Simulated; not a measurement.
# Magnetic order in a calculation of EuZnGe

EuZnGe in the orthorhombic space group Pmmm. Collinear spins, PBE+U. Red arrows stand for moments up, blue ones for moments down; the arrows' direction in space is only a way to draw them. Other atoms are drawn small. Thin lines mark a cell that repeats in the calculation.

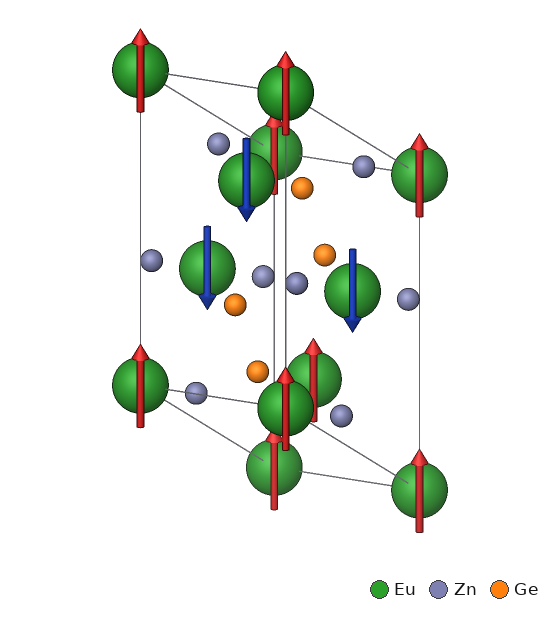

The Eu atoms carry 6.93 μB each, as the program attributes them to the atoms. Counted once each, as many moments point up as down, so the order is antiferromagnetic; the picture shows some atoms more than once. Seen from any one Eu atom, of the 6 Eu at 4.31 Å, 4 are parallel and 2 antiparallel; both Eu at 4.34 Å are antiparallel; of the 12 Eu at 6.12 Å, 4 are parallel and 8 antiparallel. Whether this order is the lowest in energy takes runs of other orders to tell.

Cost of the run (SCF, PBE+U, spin-polarised, EuZnGe, 12 atoms, k-mesh 9×5×5, cutoff 420 eV): 83 s of wall time on 4 threads of Arm Neoverse V2, shared host.
